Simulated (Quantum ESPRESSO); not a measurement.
# AlP: infrared lines

AlP in the hexagonal space group P6₃mc; a = 3.830 Å and c = 6.290 Å. Zone-centre modes computed with LDA in Quantum ESPRESSO (a plane-wave cutoff of 653 eV and 9 × 9 × 4 k-points), at the computed lattice constants. Each line is drawn with a width of 10 cm⁻¹, chosen for the plot; the lines are those of transverse modes, and the longitudinal ones of polar modes lie higher.

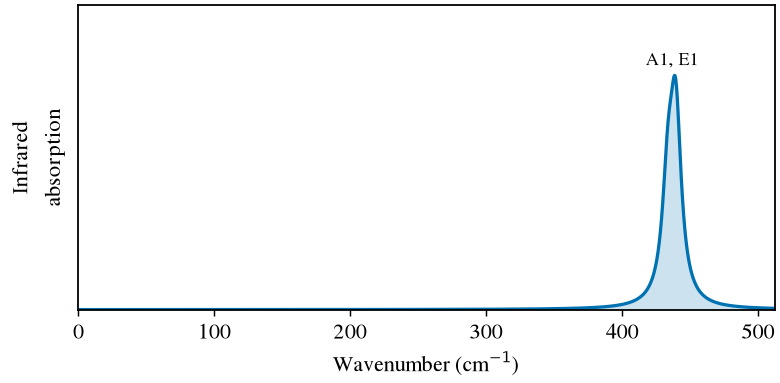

The primitive cell has four atoms, so there are 9 optical modes at the zone centre; they fall on six frequencies. The strongest infrared line is the E1 one at 439.7 cm⁻¹.

This is not the usual form of AlP, which has the space group F4̄3m.

Measured cost of this study's runs, whether or not they are used above (LDA, AlP, 4 atoms, k-mesh 9×9×4, cutoff 48 Ry), on shared hosts:

| program | run | hardware | wall time |
| --- | --- | --- | --- |
| Quantum ESPRESSO's pw.x | SCF | 4 MPI ranks of Arm Neoverse V1 | 8.2 s |
| Quantum ESPRESSO's ph.x | phonons by linear response | 4 MPI ranks of Arm Neoverse V1 | 1.8 min |
| Quantum ESPRESSO's dynmat.x | zone-centre modes, IR and Raman | 1 thread of Arm Neoverse V1 | 0.47 s |

Each time is that of one step. Some steps read the files of earlier runs, which need not all be listed here.

[This study's Quantum ESPRESSO runs used version 7.5.]
